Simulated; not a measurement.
# ²⁵Mg MAS NMR of MgO at two fields

MgO, hexagonal, space group P6₃mc (No. 186). The field gradients at the nuclei come from a PBE calculation by the program. ²⁵Mg has spin 5/2. Drawn is its central transition under fast spinning, to second order in the quadrupolar coupling, with 1.3 ppm of broadening; dotted lines mark the isotropic shift.

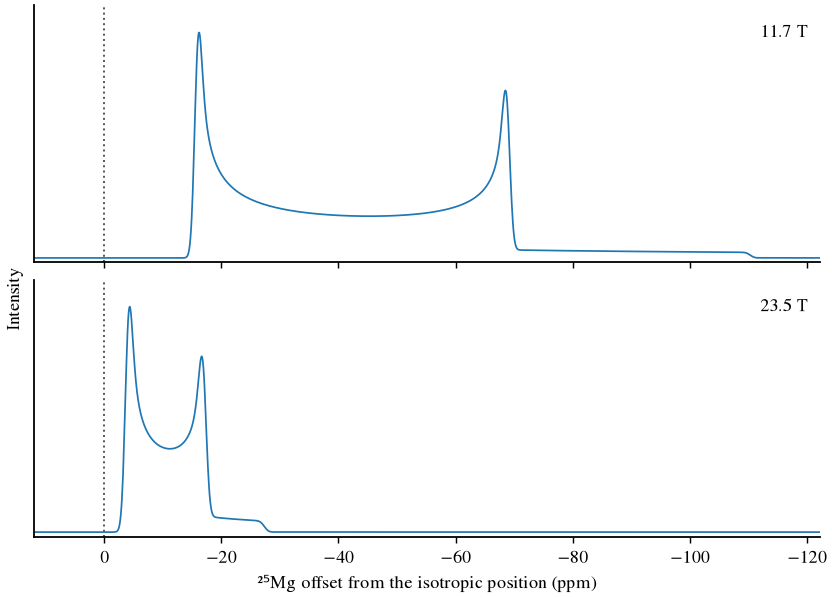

| site | neighbours | atoms in the computed cell | C_Q (MHz) | η |
| --- | --- | --- | --- | --- |
| Mg | four O at 1.99 to 2.01 Å | 2 | 2.62 | 0.00 |

The steps and horns of the line aren't separate sites; they belong to crystallites turned differently against the field. The second-order effect pulls the line to the right of its isotropic position, the centre of gravity of Mg by 44.1 ppm at 11.7 T and by 10.9 ppm at 23.5 T. In ppm it falls with the square of the field, so the width shrinks by the same factor, 4.0. This is not the usual form of MgO, which has the space group Fm3̄m.

Cost of the run (SCF and fields at the nuclei, PBE, MgO, 4 atoms, k-mesh 6×6×4, cutoff 420 eV): 2.2 s of wall time on 2 threads of Arm Neoverse N1, shared host.
